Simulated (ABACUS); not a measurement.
## Band-structure run, with input and output: RbBr

- system: RbBr (2 atoms in the cell)
- method: Kohn-Sham DFT of a periodic cell, PBE, PseudoDojo NC SR 0.4.1 PBE standard, no spin polarisation (ABACUS 3.10.1)

The structure derives from an entry of the Crystallography Open Database. It belongs to a series of runs on one base structure; here: bands on the converged density.

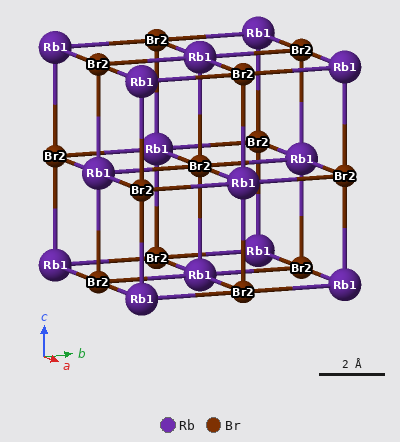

*The input geometry (ball-and-stick view of the cell 4 times as large as that of the calculation, set on its symmetry axes, seen slightly off an axis; atoms are numbered from 1 in the order of the input).*

## Input file
```
INPUT_PARAMETERS
suffix              RbBr
calculation         nscf
basis_type          lcao
pseudo_dir          ./
orbital_dir         ./
symmetry            -1
dft_functional      pbe
ecutwfc             100.0
pseudo_rcut         10
nspin               1
nbands              9
ks_solver           scalapack_gvx
smearing_method     fd
smearing_sigma      0.00367493
scf_thr             1e-07
scf_nmax            100
mixing_type         broyden
mixing_beta         0.7
init_chg            file
out_band            1
```

## File STRU
```
ATOMIC_SPECIES
Rb 85.4678 Rb.upf
Br 79.9040 Br.upf

NUMERICAL_ORBITAL
Rb_confined-atom_10au_2s1p.orb
Br_confined-atom_7au_1s1p.orb

LATTICE_CONSTANT
1.8897261246

LATTICE_VECTORS
-3.4270000000 0.0000000000 3.4270000000
0.0000000000 3.4270000000 3.4270000000
-3.4270000000 3.4270000000 0.0000000000

ATOMIC_POSITIONS
Direct

Rb
0.0
1
0.0000000000 0.0000000000 0.0000000000 1 1 1

Br
0.0
1
0.5000000000 0.5000000000 0.5000000000 1 1 1
```

## File KPT
```
K_POINTS
12
Line
0.00000000 0.00000000 0.00000000 10 // G
0.50000000 0.00000000 0.50000000 10 // X
0.50000000 0.25000000 0.75000000 10 // W
0.37500000 0.37500000 0.75000000 10 // K
0.00000000 0.00000000 0.00000000 10 // G
0.50000000 0.50000000 0.50000000 10 // L
0.62500000 0.25000000 0.62500000 10 // U
0.50000000 0.25000000 0.75000000 10 // W
0.50000000 0.50000000 0.50000000 10 // L
0.37500000 0.37500000 0.75000000 1 // K
0.62500000 0.25000000 0.62500000 10 // U
0.50000000 0.00000000 0.50000000 1 // X
```

Launch command:
```bash
OMP_NUM_THREADS=1 mpirun -np 4 abacus > log
```

## Log
```
ABACUS v3.10.1

               Atomic-orbital Based Ab-initio Computation at UStc

 ------------------------------------------------------------------------------------

 READING GENERAL INFORMATION
                           global_out_dir = OUT.RbBr/
                           global_in_card = INPUT
                               pseudo_dir = ./
                              orbital_dir = ./
                                    DSIZE = 4
                                    GSIZE = 1

 READING UNITCELL INFORMATION
                                    ntype = 2
                  lattice constant (Bohr) = 1.88973
              lattice constant (Angstrom) = 1

 READING ATOM TYPE 1
                               atom label = Rb
                      L=0, number of zeta = 2
                      L=1, number of zeta = 1
             number of atom for this type = 1

 READING ATOM TYPE 2
                               atom label = Br
                      L=0, number of zeta = 1
                      L=1, number of zeta = 1
             number of atom for this type = 1

                        TOTAL ATOM NUMBER = 2
DIRECT COORDINATES
    atom                   x                   y                   z     mag                  vx                  vy                  vz
taud_Rb1            0.0000000000        0.0000000000        0.0000000000  0.0000        0.0000000000        0.0000000000        0.0000000000
taud_Br1            0.5000000000        0.5000000000        0.5000000000  0.0000        0.0000000000        0.0000000000        0.0000000000

                          Volume (Bohr^3) = 543.211
                             Volume (A^3) = 80.4955

 Lattice vectors: (Cartesian coordinate: in unit of a_0)
               -3.427                  +0              +3.427
                   +0              +3.427              +3.427
               -3.427              +3.427                  +0
 Reciprocal vectors: (Cartesian coordinate: in unit of 2 pi/a_0)
              -0.1459             -0.1459             +0.1459
              +0.1459             +0.1459             +0.1459
              -0.1459             +0.1459             -0.1459
 The esolver type has been set to : ksdft_lcao

                PAO radial cut off (Bohr) = 10

 Read in pseudopotential file is Rb.upf
                     pseudopotential type = NC
          exchange-correlation functional = PBE
                 nonlocal core correction = 1
                        valence electrons = 9
                                     lmax = 2
                           number of zeta = 3
                     number of projectors = 6
                           L of projector = 0
                           L of projector = 0
                           L of projector = 1
                           L of projector = 1
                           L of projector = 2
                           L of projector = 2
                PAO radial cut off (Bohr) = 10

 Read in pseudopotential file is Br.upf
                     pseudopotential type = NC
          exchange-correlation functional = PBE
                 nonlocal core correction = 1
                        valence electrons = 7
                                     lmax = 2
                           number of zeta = 2
                     number of projectors = 6
                           L of projector = 0
                           L of projector = 0
                           L of projector = 1
                           L of projector = 1
                           L of projector = 2
                           L of projector = 2
     initial pseudo atomic orbital number = 9

 SETUP THE ELECTRONS NUMBER
            electron number of element Rb = 9
      total electron number of element Rb = 9
            electron number of element Br = 7
      total electron number of element Br = 7
            AUTOSET number of electrons:  = 16
                           occupied bands = 8
                                   NLOCAL = 9
                                   NBANDS = 9
                                   NBANDS = 9
                                   NLOCAL = 9

%%%%%%%%%%%%%%%%%%%%%%%%%%%%%%%%%%%%%%%%%%%%%%%%%%%%%%%%%%%%%%%%%%%%%%%%%%%%%%%%%%%%%%%%%%%%%%%%%%%%%%%%%%
 Warning: the number of valence electrons in pseudopotential > 1 for Rb: [Kr] 5s1
 Pseudopotentials with additional electrons can yield (more) accurate outcomes, but may be less efficient.
 If you're confident that your chosen pseudopotential is appropriate, you can safely ignore this warning.
%%%%%%%%%%%%%%%%%%%%%%%%%%%%%%%%%%%%%%%%%%%%%%%%%%%%%%%%%%%%%%%%%%%%%%%%%%%%%%%%%%%%%%%%%%%%%%%%%%%%%%%%%%

 SETUP THE PLANE WAVE BASIS
 energy cutoff for charge/potential (unit:Ry) = 400
            fft grid for charge/potential = [ 60, 60, 60 ]
                        fft grid division = [ 3, 3, 3 ]
        big fft grid for charge/potential = [ 20, 20, 20 ]
                                     nbxx = 2000
                                     nrxx = 54000

 SETUP PLANE WAVES FOR CHARGE/POTENTIAL
                    number of plane waves = 73265
                         number of sticks = 2335

 PARALLEL PW FOR CHARGE/POTENTIAL
     PROC   COLUMNS(POT)             PW
        1            584          18316
        2            584          18316
        3            584          18317
        4            583          18316
 --------------- sum -------------------
        4           2335          73265
                            number of |g| = 566
                                  max |g| = 36.1664
                                  min |g| = 0.0638606

----------- Double Check Mixing Parameters Begin ------------
mixing_type: broyden
mixing_beta: 0.7
mixing_gg0: 1
mixing_gg0_min: 0.1
mixing_ndim: 8
----------- Double Check Mixing Parameters End ------------

 SETUP K-POINTS
                                    nspin = 1
                                   nkstot = 102
K-POINTS DIRECT COORDINATES
 KPOINTS    DIRECT_X    DIRECT_Y    DIRECT_Z  WEIGHT
       1  0.00000000  0.00000000  0.00000000  1.0000
       2  0.05000000  0.00000000  0.05000000  1.0000
       3  0.10000000  0.00000000  0.10000000  1.0000
       4  0.15000000  0.00000000  0.15000000  1.0000
       5  0.20000000  0.00000000  0.20000000  1.0000
       6  0.25000000  0.00000000  0.25000000  1.0000
       7  0.30000000  0.00000000  0.30000000  1.0000
       8  0.35000000  0.00000000  0.35000000  1.0000
       9  0.40000000  0.00000000  0.40000000  1.0000
      10  0.45000000  0.00000000  0.45000000  1.0000
      11  0.50000000  0.00000000  0.50000000  1.0000
      12  0.50000000  0.02500000  0.52500000  1.0000
      13  0.50000000  0.05000000  0.55000000  1.0000
      14  0.50000000  0.07500000  0.57500000  1.0000
      15  0.50000000  0.10000000  0.60000000  1.0000
      16  0.50000000  0.12500000  0.62500000  1.0000
      17  0.50000000  0.15000000  0.65000000  1.0000
      18  0.50000000  0.17500000  0.67500000  1.0000
      19  0.50000000  0.20000000  0.70000000  1.0000
      20  0.50000000  0.22500000  0.72500000  1.0000
      21  0.50000000  0.25000000  0.75000000  1.0000
      22  0.48750000  0.26250000  0.75000000  1.0000
      23  0.47500000  0.27500000  0.75000000  1.0000
      24  0.46250000  0.28750000  0.75000000  1.0000
      25  0.45000000  0.30000000  0.75000000  1.0000
      26  0.43750000  0.31250000  0.75000000  1.0000
      27  0.42500000  0.32500000  0.75000000  1.0000
      28  0.41250000  0.33750000  0.75000000  1.0000
      29  0.40000000  0.35000000  0.75000000  1.0000
      30  0.38750000  0.36250000  0.75000000  1.0000
[... 72 further k points ...]

           k-point number in this process = 102
       minimum distributed K point number = 102

[... K-POINTS CARTESIAN COORDINATES: 102 rows ...]

[... K-POINTS DIRECT COORDINATES: 102 rows ...]

 SETUP PLANE WAVES FOR WAVE FUNCTIONS
     energy cutoff for wavefunc (unit:Ry) = 100
              fft grid for wave functions = [ 60, 60, 60 ]
                    number of plane waves = 10849
                         number of sticks = 649

 PARALLEL PW FOR WAVE FUNCTIONS
     PROC   COLUMNS(POT)             PW
        1            162           2712
        2            163           2714
        3            162           2712
        4            162           2711
 --------------- sum -------------------
        4            649          10849

 SET NONLOCAL PSEUDOPOTENTIAL PROJECTORS
 SET NONLOCAL PSEUDOPOTENTIAL PROJECTORS
 max number of nonlocal projetors among all species is 6

 -------------------------------------------
 NONSELF-CONSISTENT
 -------------------------------------------

 SETUP SEARCHING RADIUS FOR PROGRAM TO SEARCH ADJACENT ATOMS
                  longest orb rcut (Bohr) = 10
   longest nonlocal projector rcut (Bohr) = 1.94
                     search radius (Bohr) = 23.9
              searching radius is (Bohr)) = 23.9
         searching radius unit is (Bohr)) = 1.89
                         PeriodicBoundary = 1
                        Radius(unit:lat0) = 12.6
                                   glayer = [ 5, 5, 5 ]
                             glayer_minus = [ 4, 4, 4 ]

Find the coordinate range of the input atom(unit:lat0).
                                  min_tau = [ -30.8, -27.4, -27.4 ]
                                  max_tau = [ 27.4, 30.8, 30.8 ]
                                BoxNumber = [ 9, 9, 9 ]

 SETUP EXTENDED REAL SPACE GRID FOR GRID INTEGRATION
                          real space grid = [ 60, 60, 60 ]
                 big cell numbers in grid = [ 20, 20, 20 ]
             meshcell numbers in big cell = [ 3, 3, 3 ]
                        extended fft grid = [ 27, 27, 27 ]
                dimension of extened grid = [ 75, 75, 75 ]
                            UnitCellTotal = 125
              Atom number in sub-FFT-grid = 2
    Local orbitals number in sub-FFT-grid = 9
                                ParaV.nnr = 1099
                                 init_chg = file
 try to read charge from file
 Read in the charge density: OUT.RbBr//RbBr-CHARGE-DENSITY.restart

 LCAO ALGORITHM --------------- ION=   1  ELEC=   1--------------------------------
[... levels at 102 k points of this process ...]

 Density error is 0.00000000000
----------------------------------------------------------
     Energy           Rydberg                 eV
----------------------------------------------------------
 E_KohnSham     -85.7954891002       -1167.3075144597
 E_KS(sigma->0) -85.7954891002       -1167.3075144597
 E_Harris       -85.7954891002       -1167.3075144597
 E_band         -7.2643140999        -98.8360638208
 E_one_elec     -19.6611072456       -267.5030875298
 E_Hartree      15.2746129169        207.8217704143
 E_xc           -24.7900895904       -337.2864723599
 E_Ewald        -56.6189051811       -770.3397249844
 E_entropy(-TS) -0.0000000000        -0.0000000000
 E_descf        0.0000000000         0.0000000000
 E_exx          0.0000000000         0.0000000000
 E_Fermi        0.3284268560         4.4684766178
----------------------------------------------------------

 charge density convergence is achieved
 final etot is -1167.3075145 eV
 EFERMI = 4.4684766178 eV

 STATE ENERGY(eV) AND OCCUPATIONS    NSPIN == 1
 1/102 kpoint (Cartesian) = 0.0000 0.0000 0.0000 (2310 pws)
       1       -23.4961      0.0196078
       2       -9.47688      0.0196078
       3       -7.54419      0.0196078
       4       -7.54419      0.0196078
       5       -7.54419      0.0196078
       6        2.43747      0.0196078
       7        2.43747      0.0196078
       8        2.43747      0.0196078
       9        6.17070    3.21421e-17

 2/102 kpoint (Cartesian) = -0.014590 0.0000 0.0000 (2311 pws)
       1       -23.4958      0.0196078
       2       -9.48110      0.0196078
       3       -7.54575      0.0196078
       4       -7.54575      0.0196078
       5       -7.53611      0.0196078
       6        2.37744      0.0196078
       7        2.43342      0.0196078
       8        2.43342      0.0196078
       9        6.26466    4.90874e-18

 3/102 kpoint (Cartesian) = -0.029180 0.0000 0.0000 (2308 pws)
       1       -23.4950      0.0196078
       2       -9.49141      0.0196078
       3       -7.55029      0.0196078
       4       -7.55029      0.0196078
       5       -7.51613      0.0196078
       6        2.22493      0.0196078
       7        2.42186      0.0196078
       8        2.42186      0.0196078
       9        6.52185    2.86446e-20

 4/102 kpoint (Cartesian) = -0.043770 0.0000 0.0000 (2309 pws)
       1       -23.4938      0.0196078
       2       -9.50191      0.0196078
       3       -7.55740      0.0196078
       4       -7.55740      0.0196078
       5       -7.49506      0.0196078
       6        2.03910      0.0196078
       7        2.40444      0.0196078
       8        2.40444      0.0196078
       9        6.89016    1.81120e-23

 5/102 kpoint (Cartesian) = -0.058360 0.0000 0.0000 (2304 pws)
       1       -23.4922      0.0196078
       2       -9.50590      0.0196078
       3       -7.56641      0.0196078
       4       -7.56641      0.0196078
       5       -7.48575      0.0196078
       6        1.87488      0.0196078
       7        2.38350      0.0196078
       8        2.38350      0.0196078
       9        7.32129    3.25968e-27

 6/102 kpoint (Cartesian) = -0.072950 0.0000 0.0000 (2303 pws)
       1       -23.4904      0.0196078
       2       -9.49848      0.0196078
       3       -7.57647      0.0196078
       4       -7.57647      0.0196078
       5       -7.49790      0.0196078
       6        1.76802      0.0196078
       7        2.36157      0.0196078
       8        2.36157      0.0196078
       9        7.78010    3.37298e-31

[... levels at 96 further k points ...]

 --------------------------------------------
 !FINAL_ETOT_IS -1167.307514459724 eV
 --------------------------------------------

 Output bands in file: OUT.RbBr/BANDS_1.dat
```

## Standard output
```
ABACUS v3.10.1

               Atomic-orbital Based Ab-initio Computation at UStc

%%%%%%%%%%%%%%%%%%%%%%%%%%%%%%%%%%%%%%%%%%%%%%%%%%%%%%%%%%%%%%%%%%%%%%%%%%%%%%%%%%%%%%%%%%%%%%%%%%%%%%%%%
 Warning: the number of valence electrons in pseudopotential > 1 for Rb: [Kr] 5s1
 Pseudopotentials with additional electrons can yield (more) accurate outcomes, but may be less efficient.
 If you're confident that your chosen pseudopotential is appropriate, you can safely ignore this warning.
%%%%%%%%%%%%%%%%%%%%%%%%%%%%%%%%%%%%%%%%%%%%%%%%%%%%%%%%%%%%%%%%%%%%%%%%%%%%%%%%%%%%%%%%%%%%%%%%%%%%%%%%%

 UNIFORM GRID DIM        : 60 * 60 * 60
 UNIFORM GRID DIM(BIG)   : 20 * 20 * 20
 ---------------------------------------------------------
 ---------------------------------------------------------
 SPIN    KPOINTS         PROCESSORS  THREADS     NBASE
 1       102             4           4           9
 ---------------------------------------------------------
 Use Systematically Improvable Atomic bases
 ---------------------------------------------------------
 ELEMENT ORBITALS        NBASE       NATOM       XC
 Rb      2s1p-10au       5           1
 Br      1s1p-7au        4           1
 ---------------------------------------------------------
 Initial plane wave basis and FFT box
 ---------------------------------------------------------
 -------------------------------------------
 NONSELF-CONSISTENT :
 -------------------------------------------
 START CHARGE      : file
 ITER       ETOT/eV          EDIFF/eV         DRHO     TIME/s
 GV1     -1.16730751e+03   0.00000000e+00   0.0000e+00   0.28
```

## Key numbers

- outcome: converged
- space group (tolerance 0.01 Å): Fm-3m (225)
- electrons treated: 16
- Fermi energy of the self-consistent step: 4.212 eV
- gap on the band path: 3.73 eV
- hardware: 4 threads of Intel Xeon @ 2.50GHz (Skylake/Cascade Lake), 16 GiB of memory available, shared host
- wall time: 0.85 s (CPU time 3.1 s)
- peak memory: 0.36 GiB

## Remarks

Settings chosen away from the usual ones: bands on the converged density. The settings depart from the standard set-up of this series, which can bear on the numbers. Points of doubt noted for this run: home made orbitals.
